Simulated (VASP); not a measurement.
# Bands of TiS₂ along high-symmetry lines, by element

Three layers of TiS₂, a = 3.412 Å in the plane. Calculated in VASP with the PBEsol functional (a plane-wave cutoff of 300 eV and 9 × 9 × 1 k-points). The size of the dots shows how much of each state lies on each element, as shares of the weight projected on atoms.

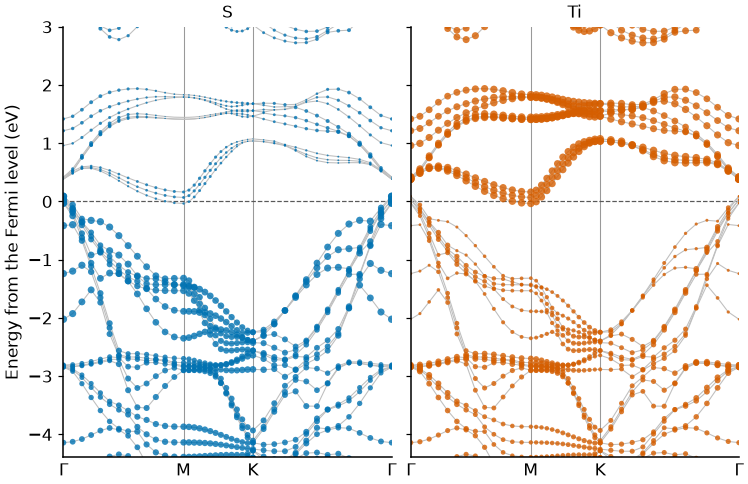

Within 0.3 eV of the Fermi level the states on these lines have 55 % of their weight on Ti and 45 % on S.

The run (VASP, SCF, bands and DOS, PBEsol, TiS2, 9 atoms, k-mesh 9×9×1, cutoff 300 eV) took 42 s on 4 MPI ranks of AMD EPYC 7R43 (Zen 3), shared host.
